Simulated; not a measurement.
# OsO3S (OsSO₃): one molecule under many settings

How do the results and run time of OsO3S (OsSO₃) respond when the settings are drawn wide?

Method: the settings change from run to run; program: unnamed code, Gaussian basis.

## (1) The relaxed structure

The structure was relaxed beforehand with r2SCAN-D4/def2-SVP. Os takes a core potential in def2 sets; no spin-orbit term is included.

5 atoms, charge 0, spin multiplicity 1.

Atoms are counted from 1 here; the program's logs count them from 0.

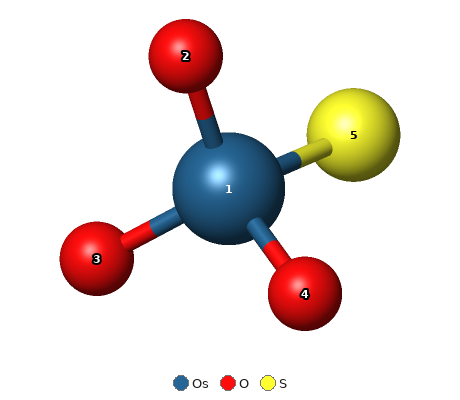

The geometry (osmium blue, oxygen red, sulfur yellow); atoms are numbered from 1 in the order of the file.

## (2) PBEsol/def2-SVPD

Options: unrestricted orbitals.

Contents of in.yaml:

```yaml
crystal:
  periodic: [false, false, false]
  atoms:
    - {symbol: Os, position_ang: [0.042017, 0.072289, 0.030105]}
    - {symbol: O, position_ang: [0.046933, 0.042148, 1.741406]}
    - {symbol: O, position_ang: [1.649547, 0.069784, -0.557390]}
    - {symbol: O, position_ang: [-0.779139, 1.467304, -0.525778]}
    - {symbol: S, position_ang: [-0.959359, -1.651525, -0.688343]}
basis:
  gaussian: {orbitals: def2-SVPD}
magnetization: {spin_polarized: true, initial_magnetization: 0}
hamiltonian: {xc: {name: PBEsol}}
scf: {omitted_lower_state_checks: [starts]}
```

Command:

```
$ dft run in.yaml --threads 4 --pin off --events-out ev --progress --plain --max-ram 3916MiB
```

What it wrote:

```text
Functional definition: PBEsol
  name "PBEsol"
  cite "Perdew et al., Phys. Rev. Lett. 100, 136406 (2008) doi:10.1103/PhysRevLett.100.136406"
  cite "Perdew, Burke & Ernzerhof, Phys. Rev. Lett. 77, 3865 (1996) doi:10.1103/PhysRevLett.77.3865"
  parent pbesol
  exchange = pbesol_x
  correlation = pbesol_c
these checks for a lower state are left out or cut short: starts
1137 factors; their error is unknown
mean field evaluation 1: about -19361.7138 eV, gradient 8.8e1 eV
mean field evaluation 2: about -19056.2231 eV, gradient 2.5e2 eV
mean field evaluation 4: about -19371.2484 eV, gradient 5.5e1 eV
mean field evaluation 8: about -19389.1560 eV, gradient 3.8e0 eV
mean field evaluation 16: about -19389.1963 eV, gradient 9.8e-2 eV
mean field -19389.19632713 eV, -712.5398225529 hartree, gradient 7.0e-5 eV, S^2 0.000000; 0 other end points of the search recorded, 0 dependent functions left out
reference -19389.19638094 eV, -712.5398245304 hartree; 28, 28 occupied and 103, 103 virtual orbitals, 1137 factors
Total energy: -19389.19638094 eV, -712.5398245304 hartree
Checks for a lower state left out: starts
```

It took 2 s on 4 threads of Intel Xeon Platinum 8259CL at 2.50GHz, shared host.

⟨S²⟩ 0.000.

## (3) PBE0/def2-TZVPP

Changes to in.yaml since step 2:

```diff
@@ -9,5 +9,5 @@
 basis:
-  gaussian: {orbitals: def2-SVPD}
-magnetization: {spin_polarized: true, initial_magnetization: 0}
-hamiltonian: {xc: {name: PBEsol}}
+  gaussian: {orbitals: def2-TZVPP}
+hamiltonian: {xc: {name: PBE0}}
 scf: {omitted_lower_state_checks: [starts]}
+output: {forces: true}
```

The command is unchanged.

What it wrote, cut to the lines that bear on the results:

```text
Functional definition: PBE0
  name "PBE0"
  cite "Adamo & Barone, J. Chem. Phys. 110, 6158 (1999) doi:10.1063/1.478522"
  cite "Perdew, Burke & Ernzerhof, Phys. Rev. Lett. 77, 3865 (1996) doi:10.1103/PhysRevLett.77.3865"
  parent pbe
[...]
1186 factors; their error is unknown
[...]
mean field -19437.81649196 eV, -714.3265806544 hartree, gradient 4.7e-5 eV, S^2 0.000000; 0 other end points of the search recorded, 0 dependent functions left out
[...]
reference -19437.81652023 eV, -714.3265816933 hartree; 28, 28 occupied and 163, 163 virtual orbitals, 1186 factors
Total energy: -19437.81652023 eV, -714.3265816933 hartree
Atom 0 at     0.042017     0.072289     0.030105 Å, force     0.173333     0.300706     0.127691 eV/Å
Atom 1 at     0.046933     0.042148     1.741406 Å, force    -0.011052     0.007910    -1.206941 eV/Å
Atom 2 at     1.649547     0.069784    -0.557390 Å, force    -1.134098    -0.012920     0.405844 eV/Å
Atom 3 at    -0.779139     1.467304    -0.525778 Å, force     0.567089    -0.991981     0.384046 eV/Å
Atom 4 at    -0.959359    -1.651525    -0.688343 Å, force     0.404728     0.696286     0.289361 eV/Å
Dipole moment:    -0.127101    -0.218849    -0.091247 e Å
Checks for a lower state left out: starts
```

It took 2.9 s on 4 threads of Intel Xeon Platinum 8259CL at 2.50GHz, shared host.

Largest force 1.207 eV/Å, dipole 1.29 D.

## (4) PBE0/def2-mTZVP

Set apart from the defaults: unrestricted orbitals, atoms shaken by 0.15 Å, a point charge of 1.00 e beside it.

Contents of in.yaml:

```yaml
crystal:
  periodic: [false, false, false]
  atoms:
    - {symbol: Os, position_ang: [0.100932, 0.072196, -0.041778]}
    - {symbol: O, position_ang: [0.176899, 0.077154, 1.533563]}
    - {symbol: O, position_ang: [1.659827, -0.082441, -0.743158]}
    - {symbol: O, position_ang: [-1.025071, 1.399566, -0.510249]}
    - {symbol: S, position_ang: [-0.891333, -1.759155, -0.657365]}
basis:
  gaussian: {orbitals: def2-mTZVP, point_charges: [{charge: 1.00, position_ang: [5.273, 0.641, 0.923]}]}
magnetization: {spin_polarized: true, initial_magnetization: 0}
hamiltonian: {xc: {name: PBE0}}
scf: {omitted_lower_state_checks: [starts]}
output: {forces: true}
```

Same command.

What it wrote, cut to the lines that bear on the results:

```text
Functional definition: PBE0
  name "PBE0"
  cite "Adamo & Barone, J. Chem. Phys. 110, 6158 (1999) doi:10.1063/1.478522"
  cite "Perdew, Burke & Ernzerhof, Phys. Rev. Lett. 77, 3865 (1996) doi:10.1103/PhysRevLett.77.3865"
  parent pbe
[...]
1083 factors; their error is unknown
[...]
mean field -19435.13737919 eV, -714.2281250760 hartree, gradient 6.3e-6 eV, S^2 0.000000; 0 other end points of the search recorded, 0 dependent functions left out
[...]
reference -19435.13741145 eV, -714.2281262614 hartree; 28, 28 occupied and 102, 102 virtual orbitals, 1083 factors
Total energy: -19435.13741145 eV, -714.2281262614 hartree
Atom 0 at     0.100932     0.072196    -0.041778 Å, force    -4.984714     0.006271   -10.309733 eV/Å
Atom 1 at     0.176899     0.077154     1.533563 Å, force     0.845193     0.087990     9.198292 eV/Å
Atom 2 at     1.659827    -0.082441    -0.743158 Å, force     0.653294     1.002560    -0.012460 eV/Å
Atom 3 at    -1.025071     1.399566    -0.510249 Å, force     3.002908    -2.355872     0.603150 eV/Å
Atom 4 at    -0.891333    -1.759155    -0.657365 Å, force     0.561501     1.284457     0.591816 eV/Å
Dipole moment:    -0.318128    -0.286356     0.051776 e Å
Checks for a lower state left out: starts
```

It took 6.5 s on 4 threads of Intel Xeon Platinum 8259CL at 2.50GHz, shared host; peak memory 0.63 GiB.

Largest force 11.452 eV/Å, dipole 2.07 D, ⟨S²⟩ 0.000.

## (5) rPW86-PBE/def2-mTZVPP

Set apart from the defaults: atoms shaken by 0.03 Å.

Contents of in.yaml:

```yaml
crystal:
  periodic: [false, false, false]
  atoms:
    - {symbol: Os, position_ang: [0.057851, 0.083684, 0.004536]}
    - {symbol: O, position_ang: [0.010599, 0.034751, 1.691174]}
    - {symbol: O, position_ang: [1.678157, 0.109785, -0.478677]}
    - {symbol: O, position_ang: [-0.810328, 1.502731, -0.535660]}
    - {symbol: S, position_ang: [-0.934204, -1.642108, -0.698311]}
basis:
  gaussian: {orbitals: def2-mTZVPP}
hamiltonian: {xc: {name: rPW86-PBE}}
scf: {omitted_lower_state_checks: [starts]}
output: {forces: true}
```

Same command.

What it wrote, cut to the lines that bear on the results:

```text
Functional definition: rPW86-PBE
  name "rPW86-PBE"
  cite "Murray, Lee & Langreth, J. Chem. Theory Comput. 5, 2754 (2009) doi:10.1021/ct900365q"
  cite "Perdew, Burke & Ernzerhof, Phys. Rev. Lett. 77, 3865 (1996) doi:10.1103/PhysRevLett.77.3865"
  parent pbe
[...]
1052 factors; their error is unknown
[...]
mean field -19473.50182873 eV, -715.6379925924 hartree, gradient 2.6e-5 eV, S^2 0.000000; 0 other end points of the search recorded, 0 dependent functions left out
[...]
reference -19473.50193042 eV, -715.6379963293 hartree; 28, 28 occupied and 107, 107 virtual orbitals, 1052 factors
Total energy: -19473.50193042 eV, -715.6379963293 hartree
Atom 0 at     0.057851     0.083684     0.004536 Å, force    -2.365576     0.869427    -1.242139 eV/Å
Atom 1 at     0.010599     0.034751     1.691174 Å, force    -0.067459    -0.033678     3.258944 eV/Å
Atom 2 at     1.678157     0.109785    -0.478677 Å, force     2.915618     0.046309    -1.147576 eV/Å
Atom 3 at    -0.810328     1.502731    -0.535660 Å, force     0.021748     0.233744    -0.232728 eV/Å
Atom 4 at    -0.934204    -1.642108    -0.698311 Å, force    -0.504330    -1.115803    -0.636500 eV/Å
Dipole moment:    -0.071350    -0.223560    -0.064285 e Å
Checks for a lower state left out: starts
```

It took 2.9 s on 4 threads of Intel Xeon Platinum 8259CL at 2.50GHz, shared host.

Largest force 3.260 eV/Å, dipole 1.17 D.

## (6) The runs in one table

| level | charge | multiplicity | geometry | functions | energy (eV) | time |
| --- | --- | --- | --- | --- | --- | --- |
| PBEsol/def2-SVPD | 0 | 1 | relaxed | 131 | -19389.196 | 2 s |
| PBE0/def2-TZVPP | 0 | 1 | relaxed | 191 | -19437.817 | 2.9 s |
| PBE0/def2-mTZVP | 0 | 1 | shaken, point charge | 130 | -19435.137 | 6.5 s |
| rPW86-PBE/def2-mTZVPP | 0 | 1 | shaken | 135 | -19473.502 | 2.9 s |

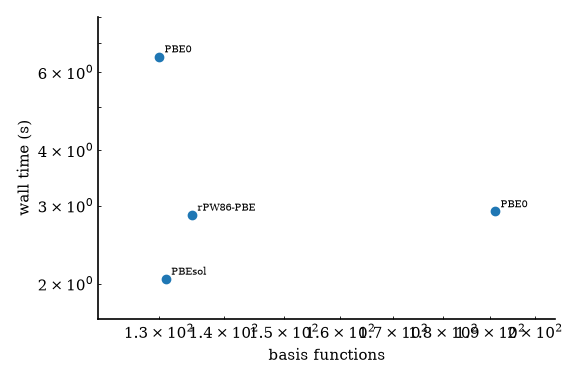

Wall time against the number of basis functions (shared host).

## (7) Outcome

| quantity | value |
| --- | --- |
| runs | 4 |
| quickest | PBEsol/def2-SVPD, 2 s |
| slowest | PBE0/def2-mTZVP, 6.5 s |
| spread of total energies, same state and geometry | 48.6 eV |

Run time spans a factor of 3, from PBEsol/def2-SVPD to PBE0/def2-mTZVP. The jobs differ in tasks and options as well as level. Total energies at one charge and spin differ by 49 eV between levels, so only differences within one level mean anything. At the r2SCAN-D4/def2-SVP geometry and in the same state, the sound runs without point charges leave forces up to 1.21 eV/Å (PBE0/def2-TZVPP), against 3.3 eV/Å where the atoms were moved.
